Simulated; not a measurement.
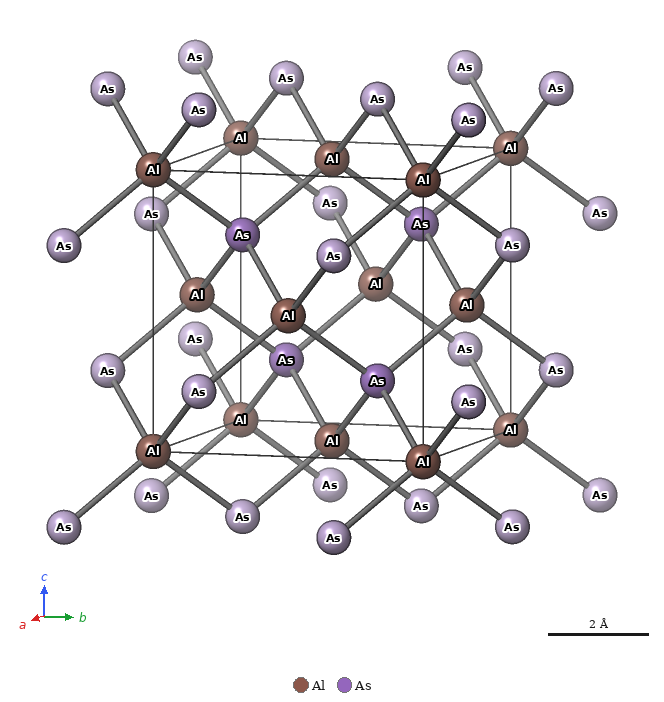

**Figure 1.** The structure as given in the input (ball-and-stick view of the cell 4 times as large as that of the calculation, set on its symmetry axes, seen slightly off an axis; neighbours outside the cell are drawn fainter). Near neighbours in the crystal (not all of them lie inside the picture): Al has 4 As at 2.46 Å; As has 4 Al at 2.46 Å.

# AlAs: single-point calculation

The run: single-point calculation of AlAs (F-43m, 2 atoms in the cell). Method and program: DFT PBE, scalar-relativistic, plane waves, PAW, no spin polarisation.

The structure derives from a Materials Project entry. It belongs to a series of runs on one base structure; here: structure listed in a database for this formula (F-43m, No. 216).

## The input
```yaml
crystal:
  lattice:
    - [0.0, 2.8379008005, 2.8379008005]
    - [2.8379008005, 0.0, 2.8379008005]
    - [2.8379008005, 2.8379008005, 0.0]
  atoms:
    - { symbol: Al, position: [0.0, 0.0, 0.0] }
    - { symbol: As, position: [0.75, 0.75, 0.75] }
basis:
  ecutwfc: 420
kpoints:
  mp_grid: { grid: [6, 6, 6] }
hamiltonian:
  xc: pbe
scf:
  occupations: { method: gaussian, width: 0.1 }
  lower_state_search: "off"
output:
  forces: true
  stress: true
  eigenvalues: true
```

Run on 1 thread of Intel Xeon (Granite Rapids), 176 GiB of memory available, shared host.

Launched with:
```bash
dft run input.yaml --threads 1 --pin off --max-ram 2560MiB --backend cpu --events-out ev --progress --plain --runs-dir out
```

## The program's output
```
Engine: dft, x86_64-unknown-linux-gnu
Pseudopotentials: kind: paw
Pseudopotential: Al, paw, valence charge 3, recommended cutoff 420 eV (normal), Al.paw
Pseudopotential: As, paw, valence charge 15, recommended cutoff 420 eV (normal), As.paw
Functional definition: PBE
  parameter kappa = 0.804
  parameter beta = 0.06672455060314922
  exchange = pbe_x(kappa = kappa, mu = beta*pi^2/3)
  correlation = pbe_c(beta = beta)
Crystal: 2 atoms, lattice volume = 45.711 Å³
Basis set: ecut = 420 eV, 893 PW (Γ), exchange–correlation on 54×54×54 points (8 copies of the dense FFT grid, shifted against one another)
Bands: 13, of which v1, the nominal top of the filled ones, is band 9 counted from 1 (8 counted from 0)
Symmetry: 24 space group operations
Space group: F-43m (ITA 216), of the structure as read, at distance tolerance 3.6e-5 Å
k-points: 16 of 216 (time reversal used)
Non-local potential: Al, projectors of the file, l = 0: 2, l = 1: 2, l = 2: 1
Non-local potential: As, projectors of the file, l = 0: 2, l = 1: 2, l = 2: 3, l = 3: 1
PAW form: soft (Blöchl's): semilocal exchange-correlation on the pseudo side does not see the compensation charge
PAW one-centre angular grid: Al, 110 points (default); XC on 64 Gauss nodes
PAW one-centre angular grid: As, 590 points (default); XC on 64 Gauss nodes
Initial density: superposition of atomic densities (neutral atoms: chi_scale 0, normalization atom), corrected by the library's trained network
Initial wavefunctions: pseudopotential atomic-orbital guess
Functional: x = pbe(κ = 0.804, μ = 0.2195149727645171), c = pbe(β = 0.06672455060314922)
SCF iter   1: F=—  HF=-5394.597025 eV  |F-HF|=—  |Δ(HF+E_count)|=         —  Δρ=1.45e-3  dr2=1.75e-3  ethr=1.77e-3  ⟨swp⟩=5.1  Hψ=1216  notcnv=0
preconditioner: auto → none  [insulator: Δε(μ)=1.433 eV  Ē_g=9.863 eV  σ=0.100 eV  W_gap=1.00  n_scr=14 (ndim 8)  ℏωp=15.5 eV  f_vac=0.006  D(μ)=0.00/eV (n_scr^D=0)  ε∞_Penn≈3.5]
SCF iter   2: F=—  HF=-5394.596345 eV  |F-HF|=—  |Δ(HF+E_count)|=   6.80e-4  Δρ=4.43e-4  dr2=8.54e-5  ethr=9.71e-6  ⟨swp⟩=1.8  Hψ=374  notcnv=0
SCF iter   3: F=—  HF=-5394.596340 eV  |F-HF|=—  |Δ(HF+E_count)|=   4.94e-6  Δρ=1.78e-4  dr2=9.41e-6  ethr=4.74e-7  ⟨swp⟩=2.2  Hψ=264  notcnv=0
SCF iter   4: F=—  HF=-5394.596350 eV  |F-HF|=—  |Δ(HF+E_count)|=   1.02e-5  Δρ=2.16e-5  dr2=1.79e-7  ethr=5.23e-8  ⟨swp⟩=2.8  Hψ=337  notcnv=0
iter 5 did not close the SCF: its close was put off for the readings that it lacked (scf_convergence_deferred on its scf_iter line)
SCF iter   5: F=-5394.596350 eV  HF=-5394.596350 eV  |F-HF|=9.66e-9  |Δ(HF+E_count)|=   4.00e-8  Δρ=8.83e-6  dr2=2.26e-8  ethr=9.96e-10  ⟨swp⟩=2.0  Hψ=352  notcnv=0
SCF iter   6: F=-5394.596350 eV  HF=-5394.596350 eV  |F-HF|=6.78e-10  |Δ(HF+E_count)|=   1.96e-8  Δρ=1.64e-6  dr2=8.77e-10  ethr=1.25e-10  ⟨swp⟩=1.9  Hψ=664  notcnv=0
SCF 1 converged in 6 iterations: F = -5394.596350 eV  dr2 = 8.77e-10
  greatest PAW one-centre occupation: 0.999 electrons in one spin orbital (limit 2), on the As atom at site 1 (counted from 0), in its partial waves of l = 2
SCF converged after 6 iterations
Free energy (F): -5394.596350 eV
Harris-Foulkes:  -5394.596350 eV  (|F-HF|=6.78e-10)
Internal energy: -5394.596350 eV  (E = F + TS)
E sigma→0 (E₀):  -5394.596350 eV
Fermi energy:    7.013163 eV
--- Per-component energies (eV) ---
  E_band       = -267.563278
  E_kinetic    = 126.630614
  E_local      = -2119.909595  (includes V_loc(G=0)·N_el)
  E_nonlocal   = -659.967312
  E_hartree    = 1133.232749
  E_xc         = -119.013367
  E_vxc        = -108.329694  (∫ρ·V_xc dr)
  E_paw        = -2303.082599  (= ΣΔE_a)
  E_vpaw       = 227.548108  (= ΣTr[D̂ρ^β])
  E_aug_tail   = 0.000006  (compensation charges beyond the density's cutoff)
  E_ewald      = -1452.486845
  E_smearing   = -0.000000  (= −TS)
  E_closure    = -0.000000  (closes the sum)
  Σ components = -5394.596350   (vs F -5394.596350, Δ=0.00e0)
--- Forces (eV/Å), atoms counted from 1 ---
  atom   1  Al    -0.00000000     0.00000000     0.00000000
  atom   2  As     0.00000000    -0.00000000    -0.00000000
  max |Σ_I F_I| component: 2.12e-16 eV/Å
--- Stress (GPa, compression-positive) ---
        1.991195       0.000000       0.000000
        0.000000       1.991195       0.000000
       -0.000000       0.000000       1.991195
  P = ⅓ Tr σ = 1.9912 GPa (19.912 kbar)
--- Band table (eV; the first three rows and the last of 16) ---
  k-point 0: bands = ["-28.0766", "-28.0766", "-28.0766", "-28.0662", "-28.0662", "-5.5337", "6.2856", "6.2856", "6.2856", "8.2759", "10.5716", "10.5716", "10.5716"]
  k-point 1: bands = ["-28.0765", "-28.0763", "-28.0763", "-28.0662", "-28.0662", "-5.2687", "4.1975", "6.0258", "6.0258", "9.0724", "11.0039", "11.0039", "11.4492"]
  k-point 2: bands = ["-28.0763", "-28.0759", "-28.0759", "-28.0661", "-28.0661", "-4.5993", "1.8248", "5.6294", "5.6294", "8.6281", "11.1460", "11.1460", "13.7501"]
  k-point 15: bands = ["-28.0767", "-28.0753", "-28.0747", "-28.0665", "-28.0656", "-3.5712", "1.1256", "3.3841", "3.6296", "9.4608", "10.3918", "13.3804", "14.0858"]
```

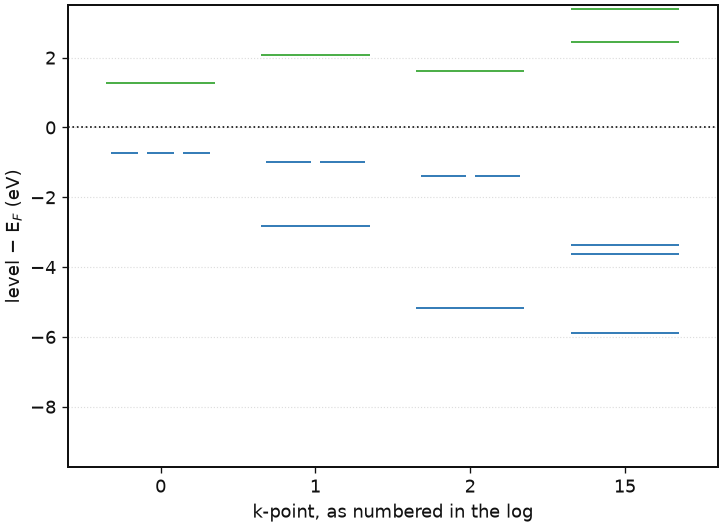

**Figure 2.** Kohn–Sham levels near the Fermi level (dotted) at the few k-points that the log prints; levels within 0.02 eV of each other stand side by side. Among these points the highest filled and lowest empty levels are 1.99 eV apart; the gap on the full mesh, 1.46 eV, has an edge at a point that isn't printed.

## Key numbers

- outcome: converged
- space group (tolerance 0.01 Å): F-43m (216)
- electrons treated: 18
- free energy: −5394.5964 eV
- Fermi energy: 7.013 eV
- gap on the k-point mesh: 1.46 eV
- pressure: 1.99 GPa
- largest force (length of the vector): under 0.001 eV/Å
- wall time: 0.99 s
- peak memory: 0.31 GiB
